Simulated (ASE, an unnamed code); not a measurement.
## Pnma (COD entry) KPO2F2, displaced supercell (48 atoms): a reference run and its variants

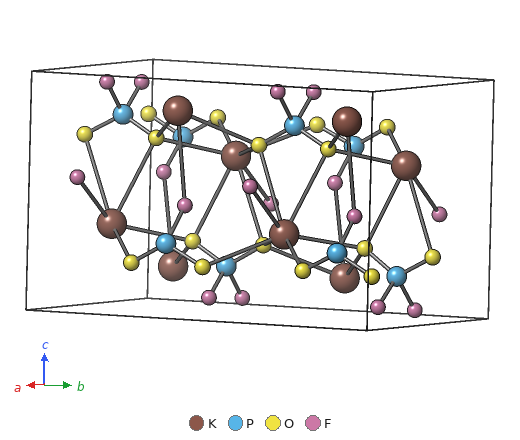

The cell (potassium brown, phosphorus blue, oxygen yellow, fluorine pink).

The cell holds 48 atoms: 8 K, 8 P, 16 O and 16 F. Cell: a = 8.039 Å, b = 12.410 Å, c = 7.635 Å, α = 90.0°, β = 90.0°, γ = 90.0°. It derives from KPO2F2 (Pnma, COD entry), repeated 1×2×1. Pnma (COD entry) KPO2F2 (cell 8.039, 6.205, 7.635, 90, 90, 90), 1 x 2 x 1 conventional cells; every coordinate displaced by a Gaussian of 0.03 Å.

Geometry: as built.

Reference run: Kohn-Sham DFT, PBE, PAW (set soft_2), plane waves (unnamed code), cutoff 420 eV, Γ point, fixed occupations.

| Property | Result |
| --- | --- |
| r.m.s. force component | 1.556 eV/Å |
| pressure | 8.563 GPa |
| gap (highest filled to lowest empty level) | 5.457 eV |
| SCF cycles | 9 |
| time | 6.6 s on 4 threads of Arm Neoverse V2, shared host |

Variants, in no order:
A. support functions medium
B. cutoff 300 eV
C. cutoff 250 eV
D. own harder PAW set (1050 eV)

**Question.** Rank the variants by how far their forces lie from the reference's, least first.

A, D, B, C.

| variant | Δ force, r.m.s. (meV/Å) | share of r.m.s. force (%) |
| --- | --- | --- |
| A. support functions medium | 0.869 | 0.0559 |
| D. own harder PAW set (1050 eV) | 7.34 | 0.472 |
| B. cutoff 300 eV | 74.0 | 4.76 |
| C. cutoff 250 eV | 295 | 19.0 |

[Hosts, paths, dates, database ids (printed as entryN), source tags and the programs' standing remarks are cut or masked in the printed files.]
